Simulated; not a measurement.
# LuAs: electrical resistivity against temperature

LuAs, cubic, space group Fm3̄m (No. 225); a = 5.609 Å. Computed with PBEsol: phonons by linear response on 6 × 6 × 6 wavevectors and couplings interpolated to a 32 × 32 × 32 mesh, at the computed lattice constants.

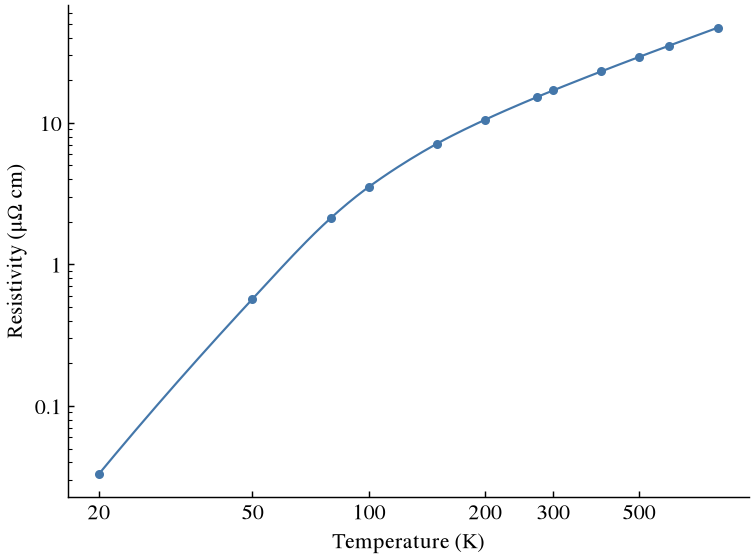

At 300 K scattering by phonons gives 16.9 μΩ cm. Above room temperature the resistivity rises as T to the power 1.04, in proportion to T, as the number of phonons does. Between 20 and 50 K the resistivity rises as T to the power 3.1: fewer phonons are excited, and those that are scatter electrons through small angles. Between the two finest meshes of electron states the value at 300 K still changes by 3 %. Impurities, defects and surfaces, which add to the resistivity of a real sample, are left out.

Run time: 2.1 min on 1 × NVIDIA GB200 (shared by up to 2 runs) with 16 threads of Arm Neoverse V2, shared host (DFPT phonons and electron-phonon coupling, PBEsol, LuAs, 2 atoms, k-mesh 18×18×18, cutoff 420 eV, q-mesh 6×6×6, dense mesh 32×32×32).
